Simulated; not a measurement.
# Single-point calculation, with input and output: Mn5Sb4 (part 1 of 2)

- system: Mn5Sb4 (9 atoms in the cell)
- method: DFT PBEsol, scalar-relativistic, plane waves, PAW, spin-polarised

The structure derives from a Materials Project entry. Figures and captions count atoms from 1; the log counts them from 0 in places.

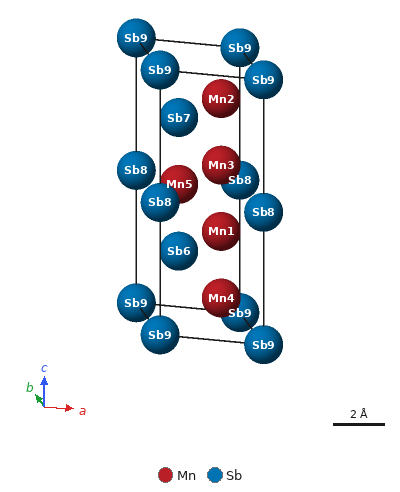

Fig. 1: The structure as given in the input (spheres-only view of the cell of the calculation, seen at an oblique angle; atoms are numbered from 1 in the order of the input).

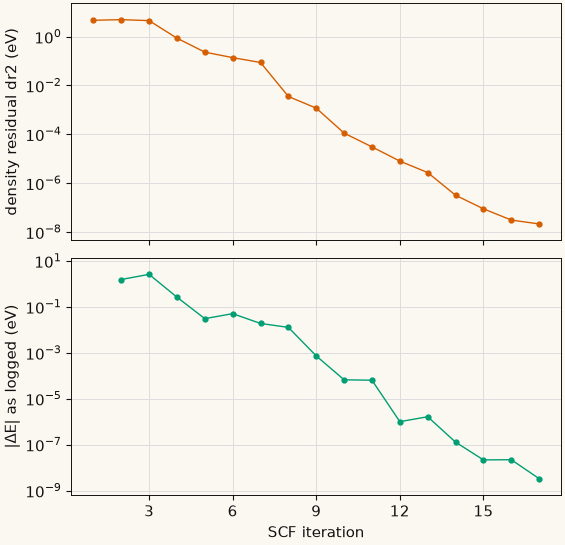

Fig. 2: Convergence of the self-consistent field: density residual dr2 and size of the energy change against the SCF iteration. The residual falls almost steadily, with no more than small rises.

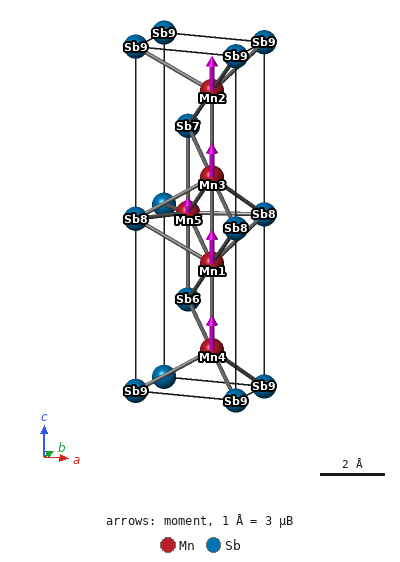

Fig. 3: Magnetic moments of the sites as pink arrows (ball-and-stick view of the cell of the calculation, seen slightly off an axis; atoms are numbered from 1 in the order of the input); small moments hardly show. The run is collinear, so the axis drawn is arbitrary. Site moments: Mn2, Mn4 (3.37 μB); Mn1, Mn3 (3.31 μB); Mn5 (1.56 μB); Sb9 (−0.12 μB); Sb6, Sb7 (−0.11 μB); Sb8 (−0.05 μB). They are counted near the atoms and needn't add up to the moment of the cell.

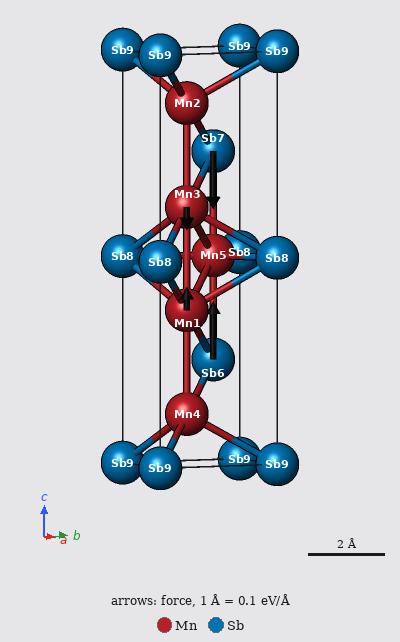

Fig. 4: Forces on the atoms as black arrows (ball-and-stick view of the cell of the calculation, seen at an oblique angle; atoms are numbered from 1 in the order of the input); the smallest are left out. The largest act on Sb6, Sb7 (0.15 eV/Å); Mn1, Mn3 (0.06 eV/Å). The geometry is not a stationary point of this energy.

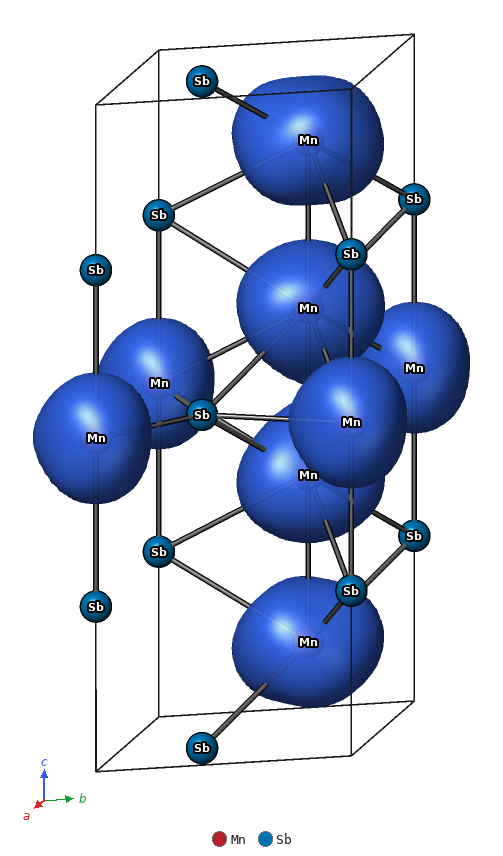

Fig. 5: Isosurface of the spin density at +0.06 e/Å³ (blue), seen slightly off an axis. Sticks mark near contacts. The outline is the cell set on symmetry axes. The cell of the calculation (9 atoms) carries 14.9 μB net. In a PAW calculation such maps are meaningful between the atoms, not at the nuclei.

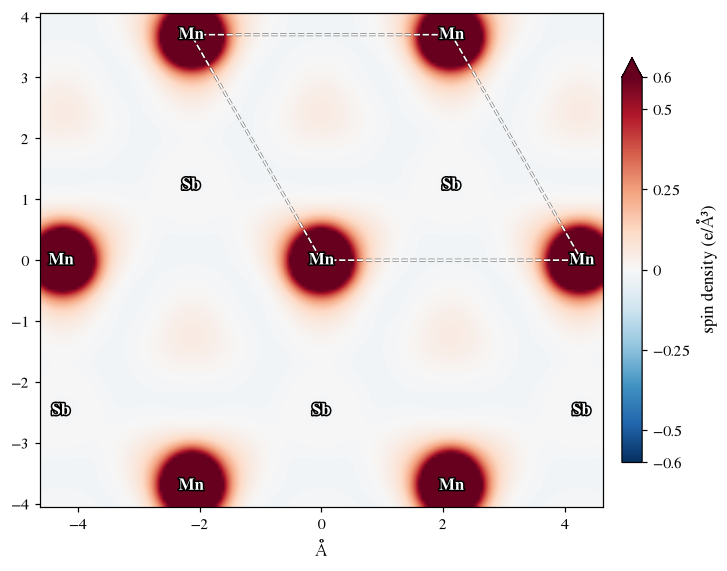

Fig. 6: Spin density (up minus down) on the (001) plane of the conventional cell. Atoms in the plane: Mn and Sb. The cell of the calculation (9 atoms) carries 14.9 μB net.

The input that produced these results follows, with the program's output.

## Input file
```yaml
crystal:
  lattice:
    - [4.2756912221, 0.0, 0.0]
    - [-2.1378456111, 3.7028572171, 0.0]
    - [0.0, 0.0, 10.957546]
  atoms:
    - { symbol: Mn, position: [0.66666667, 0.33333333, 0.374919], spin: 3.34 }
    - { symbol: Mn, position: [0.66666667, 0.33333333, 0.876397], spin: 3.38 }
    - { symbol: Mn, position: [0.66666667, 0.33333333, 0.625081], spin: 3.34 }
    - { symbol: Mn, position: [0.66666667, 0.33333333, 0.123603], spin: 3.38 }
    - { symbol: Mn, position: [0.33333333, 0.66666667, 0.5], spin: 1.61 }
    - { symbol: Sb, position: [0.33333333, 0.66666667, 0.247791], spin: -0.11 }
    - { symbol: Sb, position: [0.33333333, 0.66666667, 0.752209], spin: -0.11 }
    - { symbol: Sb, position: [0.0, 0.0, 0.5], spin: -0.06 }
    - { symbol: Sb, position: [0.0, 0.0, 0.0], spin: -0.12 }
magnetization:
  spin_polarized: true
basis:
  ecutwfc: 420
  fft_grid_basis: typed
kpoints:
  mp_grid: { grid: [9, 9, 4] }
hamiltonian:
  xc: pbesol
  pseudopotentials: { kind: paw }
scf:
  occupations: { method: gaussian, width: 0.05 }
output:
  forces: true
  stress: true
  eigenvalues: true
  bader: true
  write_density: true
  volumetric_format: npy
  populations: true
```

Launched with:
```bash
dft run input.yaml --threads 2 --pin off --max-ram 4096MiB --backend cpu --events-out ev --progress --plain --runs-dir out
```

## Log
```
Engine: dft, aarch64-unknown-linux-gnu
Pseudopotentials: kind: paw
Pseudopotential: Mn, paw, valence charge 15, recommended cutoff 420 eV (normal), Mn.paw
Pseudopotential: Sb, paw, valence charge 15, recommended cutoff 420 eV (normal), Sb.paw
Functional definition: PBEsol
  exchange = pbesol_x
  correlation = pbesol_c
Crystal: 9 atoms, lattice volume = 173.483 Å³
Basis set: ecut = 420 eV, 3355 PW (Γ), exchange–correlation on 60×60×150 points (8 copies of the dense FFT grid, shifted against one another)
Bands: 91, of which v1, the nominal top of the filled ones, is band 68 counted from 1 (67 counted from 0)
Symmetry: 12 space group operations
Space group: P-6m2 (ITA 187), of the structure as read, at distance tolerance 5.6e-5 Å
Magnetic group: BNS 187.209 (UNI 1439), of the structure as read, at distance tolerance 5.6e-5 Å
k-points: 36 of 324 (time reversal used)
Non-local potential: Mn, projectors of the file, l = 0: 3, l = 1: 2, l = 2: 3, l = 3: 1
Non-local potential: Sb, projectors of the file, l = 0: 2, l = 1: 2, l = 2: 2, l = 3: 2
PAW form: soft (Blöchl's): semilocal exchange-correlation on the pseudo side does not see the compensation charge
PAW frozen core: Mn, regenerated for the run's functional, and the local potential with it (the file was generated under x = pbe(κ = 0.804, μ = 0.2195149727645171), c = pbe(β = 0.06672455060314922))
PAW frozen core: Sb, regenerated for the run's functional, and the local potential with it (the file was generated under x = pbe(κ = 0.804, μ = 0.2195149727645171), c = pbe(β = 0.06672455060314922))
PAW one-centre angular grid: Mn, 590 points (default); XC on 64 Gauss nodes
PAW one-centre angular grid: Sb, 590 points (default); XC on 64 Gauss nodes
Initial density: superposition of atomic densities (chi_scale 0.1, normalization cell)
Starting moments: Σ|m| = 15.45 μB on 9 of 9 sites
Initial wavefunctions: pseudopotential atomic-orbital guess
Functional: x = pbesol(κ = 0.804, μ = 0.12345679012345678), c = pbesol(β = 0.046)
```

Cost: the run behind this (9 atoms in its input) needed 5 min of wall time on 2 threads of Arm Neoverse N1, with a peak memory of 1.1 GiB. The host was shared, and the program was a development build.
